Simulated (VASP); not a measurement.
# Electron bands of Bi₂Se₃, by element

Paraguanajuatite (Bi₂Se₃) (space group R3̄m, No. 166); a = 4.143 Å and c = 28.636 Å. Computed with TB-mBJ in VASP (4 × 4 × 4 k-points). The size of the dots shows how much of each state lies on each element, as shares of the weight projected on atoms.

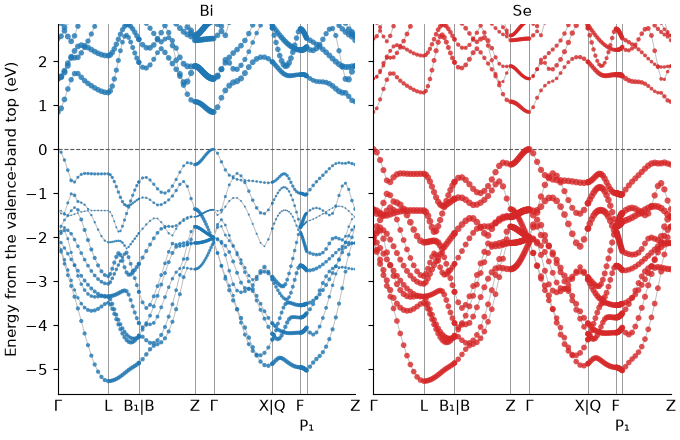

At the valence-band top, at Γ, 82 % of the weight lies on Se and 18 % on Bi. At the conduction-band bottom, at Γ, 72 % of the weight lies on Bi and 28 % on Se. Both band edges lie at Γ on this path. The gap is 0.85 eV and direct on this path, to within 0.01 eV. The run leaves out spin–orbit coupling, which for Bi splits and shifts bands noticeably.

The run (VASP, SCF and bands, TB-mBJ, Bi2Se3, 5 atoms, k-mesh 4×4×4, cutoff 400 eV) took 3.7 min on 8 MPI ranks of Intel Xeon 6975P-C (Granite Rapids), shared host.
